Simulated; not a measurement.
# Bond lengths in GaSb₀.₃₁₂P₀.₆₈₈

A zinc-blende alloy, GaSb₀.₃₁₂P₀.₆₈₈, in a cell of 32 atoms, relaxed to a mean lattice constant of 5.723 Å. Calculated with the PBE functional (a plane-wave cutoff of 420 eV and 3 × 2 × 2 k-points). The mixed sites were filled at random, and cell and atoms were relaxed.

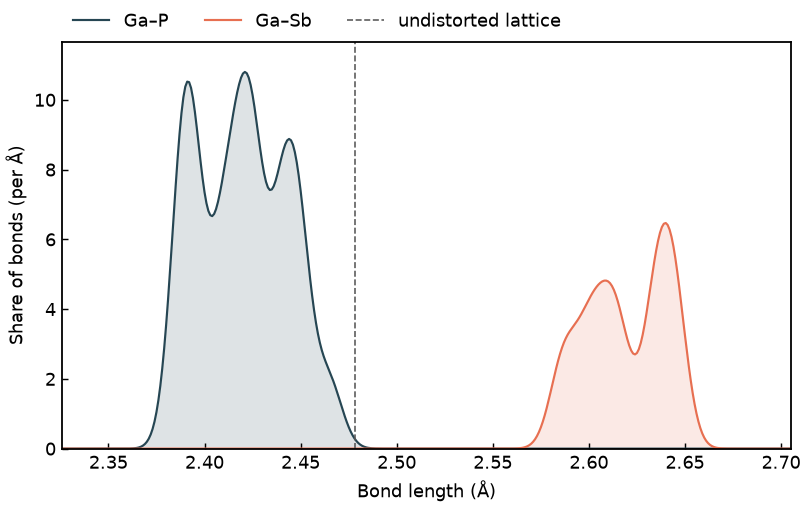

Ga–P bonds average 2.420 Å and Ga–Sb bonds 2.619 Å. On the undistorted lattice of this size all of them would measure 2.478 Å (dashed). Diffraction measures that mean lattice, while each kind of bond stays nearer to its own length. The curves are smoothed by 0.007 Å.

Run time: 99 s on 8 threads of Intel Xeon at 2.70GHz, shared host (cell relaxation, PBE, Ga16Sb5P11, 32 atoms, k-mesh 3×2×2, cutoff 420 eV).
